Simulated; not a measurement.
# N vacancy in Al₂GaN₃: how the atoms around it move

An N vacancy in Al₂GaN₃, a crystal with space group Cm: neutral, in a supercell of 23 atoms whose total spin moment was set to 1 μB. The atoms were relaxed with LDA.

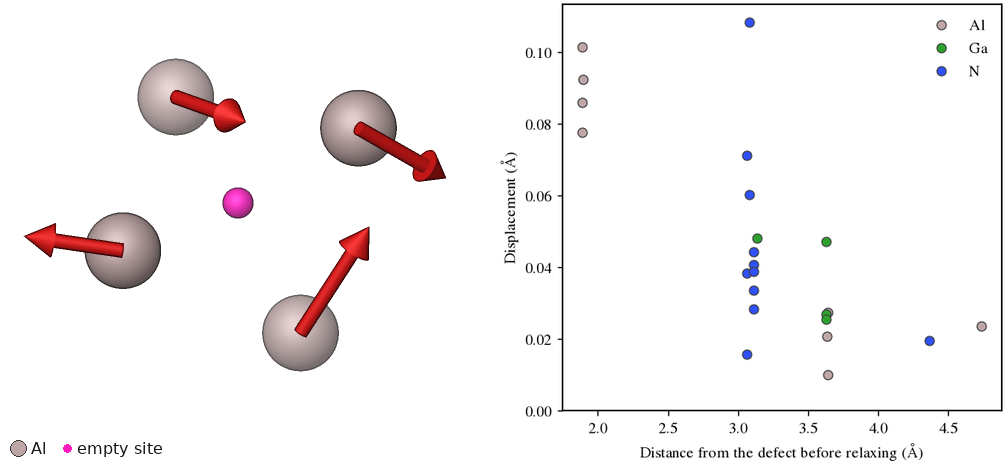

Left: the surroundings of the defect before relaxing, with arrows 15 times as long as the displacements. Right: how far each atom moves.

The nearest neighbours of the empty site are four Al. Some of them move toward it and others away: Al from 1.89–1.90 Å to 1.82–1.95 Å. Most of their motion is sideways. The largest displacement is 0.11 Å; beyond 3.0 Å, half the shortest distance between a defect and its periodic image, no atom moves by more than 0.11 Å.

Measured cost: 6.5 s on 8 threads of Arm Neoverse V2, shared host (relaxation of atoms, LDA, spin-polarised, Al8Ga4N11, 23 atoms, k-mesh 1×1×1, cutoff 420 eV).
